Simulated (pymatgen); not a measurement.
# EuO seen with X-rays and with neutrons

EuO, cubic, space group Fm3̄m (No. 225), a = 5.144 Å. Both patterns were computed from this one structure by kinematic theory, for X-rays of 0.7293 Å and neutrons of 1.622 Å (nuclear scattering alone). The axis Q = 4π sin θ/λ doesn’t depend on the wavelength, so lines of the same planes stand at the same place.

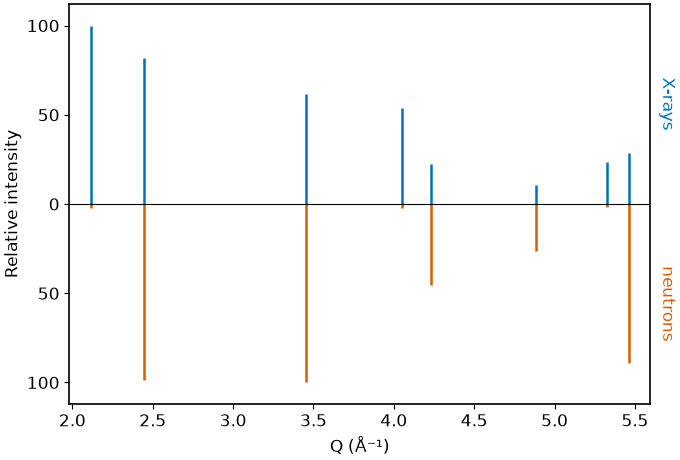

In the range that both cover, (111) (d = 2.970 Å) is the strongest line with X-rays and (220) (d = 1.819 Å) with neutrons. (420) goes from 29 % with X-rays to 89 % with neutrons. (111) goes from 100 % with X-rays to 2 % with neutrons. X-rays scatter from electrons, so Eu with 63 of them outweighs O with 8, and the atoms' scattering falls off towards high Q. Neutrons scatter from nuclei, without such a fall-off, and with scattering lengths that have nothing to do with the number of electrons: 7.2 fm for Eu and 5.8 fm for O. The X-ray pattern was computed with the atoms at rest, the neutron pattern with B factors of 0.4 to 0.7 Å². Both patterns are scaled to their strongest line in the range shown; lines under about 0.5 % are missing.

What the underlying runs cost (pymatgen, EuO), all on 1 thread of Arm Neoverse V1, shared host:

| run | wall time |
| --- | --- |
| X-ray powder pattern | 1.5 s |
| neutron powder pattern | 1.5 s |
